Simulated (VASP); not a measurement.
# Al2Pt: formation energy of a vacancy on the Al site

Aim: the formation energy and local structure of a vacancy on the Al site in Al2Pt. The start is a cell from a database of measured crystal structures.

Program: VASP 6.6.1. Level of theory: PBEsol; plane waves and PAW (Pt, Al), in the first sound run; inputs show where later runs differ. Results are calculated unless marked as measured.

The database entry behind the starting cell differs from later determinations by our own check (0.1 to 0.3 % short, probably kX units), so it need not match the best structure at ambient conditions.

## (1) The host crystal

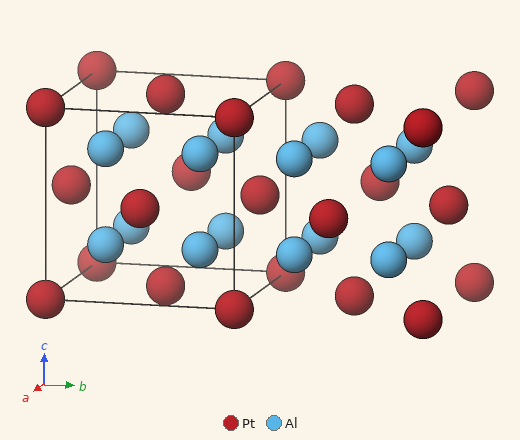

The starting structure, seen slightly off an axis (platinum red, aluminium blue). 1×2×1 cells are drawn. This picture shows the conventional cell, with its axes. Some periodic images of atoms are drawn too.

As a file:

```cif
data_structure
_symmetry_space_group_name_H-M 'Fm-3m'
_symmetry_Int_Tables_number 225
_cell_length_a 5.9100
_cell_length_b 5.9100
_cell_length_c 5.9100
_cell_angle_alpha 90.000
_cell_angle_beta 90.000
_cell_angle_gamma 90.000
_cell_volume 206.43
loop_
_atom_site_label
_atom_site_type_symbol
_atom_site_symmetry_multiplicity
_atom_site_Wyckoff_symbol
_atom_site_fract_x
_atom_site_fract_y
_atom_site_fract_z
_atom_site_occupancy
Pt1 Pt 4 a 0.00000 0.00000 0.00000 1
Al1 Al 8 c 0.25000 0.25000 0.75000 1
```

## (2) Relaxing the host crystal

First cell and atoms are relaxed at a raised cutoff, so that later runs start from this functional's own cell.

INCAR reads:

```
SYSTEM = Al2Pt
PREC = Accurate
ENCUT = 350
EDIFF = 1E-06
NELM = 120
ISMEAR = 1
SIGMA = 0.15
LREAL = .FALSE.
ALGO = Normal
GGA = PS
NBANDS = 14
LASPH = .TRUE.
LORBIT = 11
LWAVE = .FALSE.
LCHARG = .FALSE.
KPAR = 4
IBRION = 2
NSW = 40
ISIF = 3
EDIFFG = -0.02
POTIM = 0.4
```

POSCAR reads:

```
Al2Pt
1.0
    0.0000000000      2.9550000000      2.9550000000
    2.9550000000      0.0000000000      2.9550000000
    2.9550000000      2.9550000000      0.0000000000
Pt Al
1 2
Direct
    0.0000000000      0.0000000000      0.0000000000
    0.7500000000      0.7500000000      0.7500000000
    0.2500000000      0.2500000000      0.2500000000
```

KPOINTS reads:

```
Automatic mesh
0
Gamma
7 7 7
0 0 0
```

Potentials, in the order of the species: Pt and Al (PBE family, release 64).

The run is started by

```bash
$ mpirun -np 4 vasp_std
```

Log:

```text
[banner, memory and clock lines left out]
running    4 mpi-ranks, on    1 nodes
 distrk:  each k-point on    1 cores,    4 groups
 distr:  one band on    1 cores,    1 groups

 POSCAR found type information on POSCAR PtAl
 POSCAR found :  2 types and       3 ions
|                                                                             |
|               ----> ADVICE to this user running VASP <----                  |
|                                                                             |
|     You enforced a specific xc type in the INCAR file but a different       |
|     [... a line on the potential file left out ...]
|     I HOPE YOU KNOW WHAT YOU ARE DOING!                                     |
|                                                                             |

 LDA part: xc-table for (Slater+PW92), standard interpolation
 POSCAR, INCAR and KPOINTS ok, starting setup
 FFT: planning ... GRIDC
 FFT: planning ... GRID_SOFT
 FFT: planning ... GRID
 WAVECAR not read
 entering main loop
       N       E                     dE             d eps       ncg     rms          rms(c)
DAV:   1     0.340046523218E+02    0.34005E+02   -0.52068E+03   584   0.691E+02
DAV:   2    -0.172867498982E+02   -0.51291E+02   -0.45849E+02   658   0.143E+02
DAV:   3    -0.184039539093E+02   -0.11172E+01   -0.11098E+01   730   0.209E+01
DAV:   4    -0.184119483443E+02   -0.79944E-02   -0.79938E-02   650   0.213E+00
DAV:   5    -0.184120757507E+02   -0.12741E-03   -0.12741E-03   722   0.275E-01    0.889E+00
DAV:   6    -0.178860924670E+02    0.52598E+00   -0.22843E+00   632   0.139E+01    0.220E+00
DAV:   7    -0.177911694024E+02    0.94923E-01   -0.17762E-01   614   0.399E+00    0.165E+00
DAV:   8    -0.177531120845E+02    0.38057E-01   -0.33015E-02   652   0.150E+00    0.264E-01
DAV:   9    -0.177528854890E+02    0.22660E-03   -0.15964E-03   710   0.347E-01    0.169E-01
DAV:  10    -0.177529401749E+02   -0.54686E-04   -0.19506E-04   656   0.111E-01    0.191E-02
DAV:  11    -0.177529356833E+02    0.44916E-05   -0.14823E-05   698   0.374E-02    0.809E-03
DAV:  12    -0.177529357960E+02   -0.11276E-06   -0.14467E-06   502   0.820E-03
   1 F= -.17752936E+02 E0= -.17751721E+02  d E =-.177529E+02
 curvature:   0.00 expect dE= 0.000E+00 dE for cont linesearch  0.000E+00
 trial: gam= 0.00000 g(F)=  0.823E-45 g(S)=  0.512E-02 ort = 0.000E+00 (trialstep = 0.100E+01)
 search vector abs. value=  0.512E-02
 bond charge predicted
       N       E                     dE             d eps       ncg     rms          rms(c)
DAV:   1    -0.177852516979E+02   -0.32316E-01   -0.40796E-01   608   0.602E+00    0.114E+00
DAV:   2    -0.177559964981E+02    0.29255E-01   -0.13969E-01   626   0.365E+00    0.314E-01
DAV:   3    -0.177539768448E+02    0.20197E-02   -0.66623E-03   620   0.799E-01    0.864E-02
DAV:   4    -0.177537721647E+02    0.20468E-03   -0.66977E-04   626   0.135E-01    0.326E-02
DAV:   5    -0.177537711382E+02    0.10266E-05   -0.82905E-05   662   0.877E-02    0.209E-02
DAV:   6    -0.177537740895E+02   -0.29514E-05   -0.16132E-05   602   0.320E-02    0.237E-03
DAV:   7    -0.177537739774E+02    0.11215E-06   -0.39109E-07   324   0.565E-03
   2 F= -.17753774E+02 E0= -.17752459E+02  d E =-.838181E-03
 trial-energy change:   -0.000838  1 .order   -0.000728   -0.005123    0.003667
 step:   0.6009(harm=  0.5828)  dis= 0.00000  next Energy=   -17.754499 (dE=-0.156E-02)
 bond charge predicted
       N       E                     dE             d eps       ncg     rms          rms(c)
DAV:   1    -0.177595134143E+02   -0.57393E-02   -0.64963E-02   608   0.240E+00    0.441E-01
DAV:   2    -0.177548479225E+02    0.46655E-02   -0.21937E-02   620   0.145E+00    0.121E-01
DAV:   3    -0.177545465084E+02    0.30141E-03   -0.99269E-04   608   0.307E-01    0.385E-02
DAV:   4    -0.177545092400E+02    0.37268E-04   -0.10046E-04   620   0.515E-02    0.136E-02
DAV:   5    -0.177545087334E+02    0.50659E-06   -0.12545E-05   668   0.340E-02    0.854E-03
DAV:   6    -0.177545083438E+02    0.38960E-06   -0.21935E-06   504   0.124E-02
   3 F= -.17754508E+02 E0= -.17753232E+02  d E =-.157255E-02
 curvature:  -0.29 expect dE=-0.151E-06 dE for cont linesearch -0.151E-06
 trial: gam= 0.00000 g(F)=  0.535E-46 g(S)=  0.518E-06 ort =-0.515E-04 (trialstep = 0.920E+00)
 search vector abs. value=  0.519E-06
 reached required accuracy - stopping structural energy minimisation
```

It took 6.4 s on 4 MPI ranks of Intel Xeon Platinum 8488C (Sapphire Rapids), shared host; peak memory 0.6 GiB.

Lines that name or quote the potential files are left out of all logs, and their timing lines are given in words.

From OUTCAR (step 2):

```text
ion  position               nearest neighbor table
   1  0.000  0.000  0.000-   2 2.56   2 2.56   2 2.56   2 2.56   3 2.56   3 2.56   3 2.56   3 2.56

  LATTYP: Found a face centered cubic cell.
 ALAT       =     5.9100000000

 Subroutine GETGRP returns: Found 48 space group operations
 (whereof 48 operations were pure point group operations)

The static configuration has the point symmetry O_h .

 Found     20 irreducible k-points:

   k-points           NKPTS =     20   k-points in BZ     NKDIM =     20   number of bands    NBANDS=     14

   dimension x,y,z NGX =    28 NGY =   28 NGZ =   28
   dimension x,y,z NGXF=    56 NGYF=   56 NGZF=   56

   ENCUT  =  350.0 eV  25.72 Ry    5.07 a.u.   6.37  6.37  6.37*2*pi/ulx,y,z

   NELECT =      16.0000    total number of electrons

 k-points in reciprocal lattice and weights: Automatic mesh
   0.00000000  0.00000000  0.00000000       0.003
   0.14285714  0.00000000  0.00000000       0.023
   0.28571429  0.00000000  0.00000000       0.023
   0.42857143  0.00000000  0.00000000       0.023
   0.14285714  0.14285714  0.00000000       0.017
   0.28571429  0.14285714  0.00000000       0.070
   0.42857143  0.14285714  0.00000000       0.070
  -0.42857143  0.14285714  0.00000000       0.070
  -0.28571429  0.14285714  0.00000000       0.070
[...]
-0.42857143  0.42857143  0.14285714       0.070
  -0.28571429  0.42857143  0.14285714       0.070

 average (electrostatic) potential at core
       1 -66.4126       2 -72.0233       3 -72.0233

 E-fermi :   7.8706

 k-point     1 :       0.0000    0.0000    0.0000
  band No.  band energies     occupation
    ...
      2       2.7848      2.00000
      3       2.7848      2.00000
      4       2.7848      2.00000
      5       4.1466      2.00000
      6       4.1466      2.00000
      7      10.9489      0.00000
      8      11.6923      0.00000
      9      11.6923      0.00000
     10      11.6923      0.00000
     11      13.3648      0.00000
    ...

 k-point     2 :       0.1429    0.0000    0.0000
  band No.  band energies     occupation
    ...
      2       2.6268      2.00000
      3       2.8746      2.00000
      4       2.8746      2.00000
      5       4.1193      2.00000
      6       4.1193      2.00000
      7       9.1564     -0.00000
      8      11.0263      0.00000
      9      11.0263      0.00000
     10      11.3292      0.00000
     11      13.7457      0.00000
    ...

 k-point     3 :       0.2857    0.0000    0.0000
  band No.  band energies     occupation
    ...
      3       3.0384      2.00000
      4       3.0384      2.00000
      5       4.1544      2.00000
      6       4.1544      2.00000
      7       6.3365      2.00000
      8       9.8903     -0.00000
      9       9.8903     -0.00000
     10      11.7470      0.00000
     11      13.2840      0.00000
     12      13.3093      0.00000
    ...

  Total        0.0036650      0.0036650      0.0036650     -0.0000000      0.0000000      0.0000000
  in kB        0.1147511      0.1147511      0.1147511     -0.0000000      0.0000000      0.0000000
  external PRESSURE =       0.1147511 kB  Pullay stress =       0.0000000 kB

  energy-cutoff  :      350.00
  volume of cell :       51.17
      direct lattice vectors                 reciprocal lattice vectors
     0.000000000  2.946678089  2.946678089    -0.169682600  0.169682600  0.169682600
     2.946678089  0.000000000  2.946678089     0.169682600 -0.169682600  0.169682600
     2.946678089  2.946678089  0.000000000     0.169682600  0.169682600 -0.169682600

 POSITION                                       TOTAL-FORCE (eV/Angst)
 -----------------------------------------------------------------------------------
      0.00000      0.00000      0.00000        -0.000000      0.000000     -0.000000
      4.42002      4.42002      4.42002         0.000000     -0.000000     -0.000000
      1.47334      1.47334      1.47334        -0.000000     -0.000000      0.000000
 -----------------------------------------------------------------------------------
    total drift:                               -0.000000     -0.000000      0.000000

  FREE ENERGIE OF THE ION-ELECTRON SYSTEM (eV)
  ---------------------------------------------------
  free  energy   TOTEN  =       -17.7545083438 eV

  energy  without entropy=      -17.7506797226  energy(sigma->0) =      -17.75323214

 reached required accuracy - stopping structural energy minimisation

 total charge
# of ion       s       p       d       tot
------------------------------------------
    1        0.836   0.730   8.165   9.732
    2        0.401   0.367   0.000   0.768
    3        0.401   0.367   0.000   0.768
--------------------------------------------------
tot          1.639   1.464   8.165  11.268

[... 3 further parts left out ...]
```

CONTCAR:

```
Al2Pt
   1.00000000000000
     0.0000000000000000    2.9466780893612974    2.9466780893612974
     2.9466780893612974    0.0000000000000000    2.9466780893612974
     2.9466780893612974    2.9466780893612974    0.0000000000000000
  Pt              Al
     1     2
Direct
     0.0000000000000000    0.0000000000000000    0.0000000000000000
     0.7500000000000000    0.7500000000000000    0.7500000000000000
     0.2500000000000000    0.2500000000000000    0.2500000000000000
```

The k-mesh is coarse for a metal. The PAW data sets were made with PBE, which is usual practice but a small mismatch for other functionals. The run keeps the 48 symmetry operations of its start, so it cannot find a distortion of lower symmetry.

The steps of the relaxation:

```
step  energy less that of the first step (eV)  largest force (eV/Å)  pressure (GPa)  volume (Å³)
   1                                   0.0000                0.0000           -1.13        51.61
   2                                  -0.0008                0.0000            0.82        50.88
   3                                  -0.0016                0.0000            0.01        51.17
```

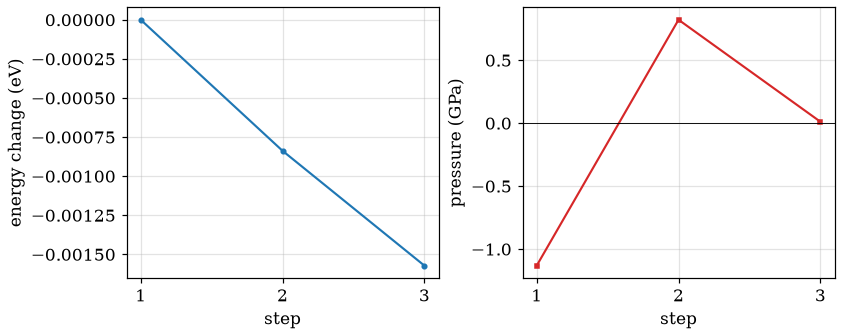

Energy and pressure along the relaxation.

```
conventional cell, symmetrised  before  after  change
                         a (Å)   5.910  5.893  -0.3 %
                         b (Å)   5.910  5.893  -0.3 %
                         c (Å)   5.910  5.893  -0.3 %
              volume (Å³/atom)   17.20  17.06  -0.8 %
```

Final coordinates:

```xyz
3
Lattice="0.0000 2.9467 2.9467 2.9467 0.0000 2.9467 2.9467 2.9467 0.0000" Properties=species:S:1:pos:R:3 pbc="T T T"
Pt    0.0000    0.0000    0.0000
Al    4.4200    4.4200    4.4200
Al    1.4733    1.4733    1.4733
```

This step gave:

| Property | Result |
| --- | --- |
| electronic cycles | 25 |
| electrons | 16 |
| free energy (TOTEN) | -17.75 eV |
| energy at zero smearing | -17.75 eV |
| Fermi energy | 7.871 eV |
| metallic | yes |

The run ended after 3 ionic steps, 0.002 eV below its first step, once forces and stress met EDIFFG = -0.02.

(Part 1 of 4 ends here.)

[Lines on the potential files, build, host, timing and source positions are cut from VASP's logs without a mark.]

[Logs are printed without paths, hosts, clocks, repeated set-up lines and the standing remarks that a program may print on its own settings, such as how far it seeks lower states.]

[Hosts, paths, dates, database ids (printed as entryN), source tags and the programs' standing remarks are cut or masked in the printed files.]

[Runs that stopped without an error message from VASP are left out.]

[In band tables of VASP the shares of atoms and orbitals are scaled to a sum of 1 inside the atoms' spheres.]
